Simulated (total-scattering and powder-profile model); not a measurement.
# G(r) of Mg₂BO₃F with X-rays and with neutrons

Mg₂BO₃F in the orthorhombic space group Pnma, a = 9.330 Å, b = 3.098 Å and c = 9.390 Å. Both functions were computed from this structure, cut at Q = 25 Å⁻¹.

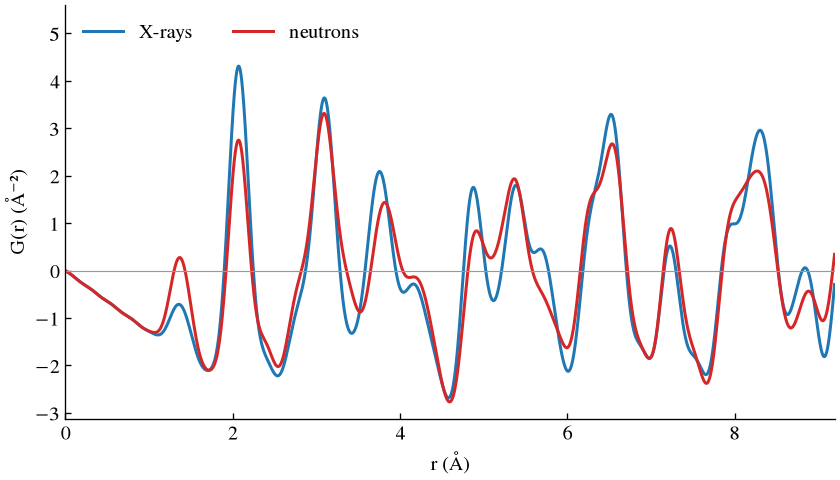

Every pair of atoms contributes at the same distance to both curves, but not with the same weight, since it counts by the product of what both atoms scatter. Mg–Mg pairs, nearest at 3.10 Å, have a weight of 1.84 with X-rays and 0.93 with neutrons (1 would be a pair of average scatterers). X-rays weigh atoms by their electrons (Mg 12, F 9, O 8 and B 5), neutrons by nuclear scattering lengths (Mg 5.4 fm, F 5.7 fm, O 5.8 fm and B 5.3 fm).
